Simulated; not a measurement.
In doubt: masses and optical values from hybrid runs of this build are listed as unsure (in some of the runs), which bears on the screening that GW takes from such a start.

The crystal is CsSnBr3 (Pm-3m).

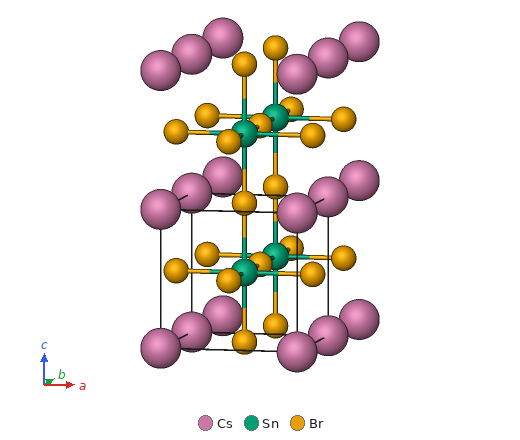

The structure (caesium pink, tin teal, bromine orange). 1×2×2 cells are drawn. Some periodic images of atoms are drawn too.

```yaml
crystal:
  lattice:
    - [5.83901, 0.00000, 0.00000]
    - [0.00000, 5.83901, 0.00000]
    - [0.00000, 0.00000, 5.83901]
  atoms:
    - { symbol: Cs, position: [0.00000, 0.00000, 0.00000] }
    - { symbol: Sn, position: [0.50000, 0.50000, 0.50000] }
    - { symbol: Br, position: [0.50000, 0.00000, 0.50000] }
    - { symbol: Br, position: [0.50000, 0.50000, 0.00000] }
    - { symbol: Br, position: [0.00000, 0.50000, 0.50000] }
```

The cell and positions are those that the Materials Project relaxed with its own functionals (PBE, PBE+U or r2SCAN), kept fixed. Spin-orbit coupling is left out unless a run names it. PAW set soft_2, made with PBE.

Gaps computed with an electronic-structure code without a self-energy: HSE06 0.93 eV, PBE0 1.52 eV and LDA 0.43 eV.

What gap should G0W0 on HSE06 give (4×4×4 mesh, 1091 empty bands, screening to 180 eV, default PAW files)?

About 1.49 eV: on its mesh the run moves the gap from 0.93 eV by +0.56 eV. Among the scalar-relativistic levels given, PBE0 is nearest (+0.03 eV). Bands and cutoff are finite, so the gap is not at the basis limit. The miss can reach some tenths of an eV and take either sign; the mesh is an error of its own. The 4×4×4 mesh is coarse for this cell (its supercell is 23 Å along the shortest edge). The RPA ε∞ on it, from the HSE06 start, is 8.71; such meshes misread the long-range screening, most where the gap is narrow. This is the ideal cubic cell; many perovskites, halides above all, are cubic only on average, and local tilts or off-centring can widen the gap. The many-body steps are scalar-relativistic: spin-orbit coupling is not in them.

Wall times in the study that this comes from, which may hold more runs than are used here (CsSnBr3, 5 atoms, k-mesh 4×4×4, cutoff 420 eV), all on 1 × NVIDIA H100 80GB HBM3 (shared by up to 6 runs) with 3 threads of AMD EPYC 7R13 (Zen 3), shared host:

| run | level | empty bands | screening cutoff | frequencies | wall time |
| --- | --- | --- | --- | --- | --- |
| SCF and bands | HSE06 | – | – | – | 12 s |
| G0W0 | HSE06 | 1091 | 180 eV | contour deformation | 2.7 min |
| SCF and bands | PBE0 | – | – | – | 28 s |
| SCF and bands | LDA | – | – | – | 7.6 s |

[Paths, hosts, dates, memory and timing lines, banners, echoed tables and standing remarks are left out of the program output.]

[Logs are printed without paths, hosts, clocks, repeated set-up lines and the standing remarks that a program may print on its own settings, such as how far it seeks lower states.]

[Runs of the session that timed out or met a known fault of the program may be left out.]

[Cells called generated may have been cut or substituted from an entry of the Crystallography Open Database or the Materials Project.]

[Hosts, paths, dates, database ids (printed as entryN), source tags and the programs' standing remarks are cut or masked in the printed files.]
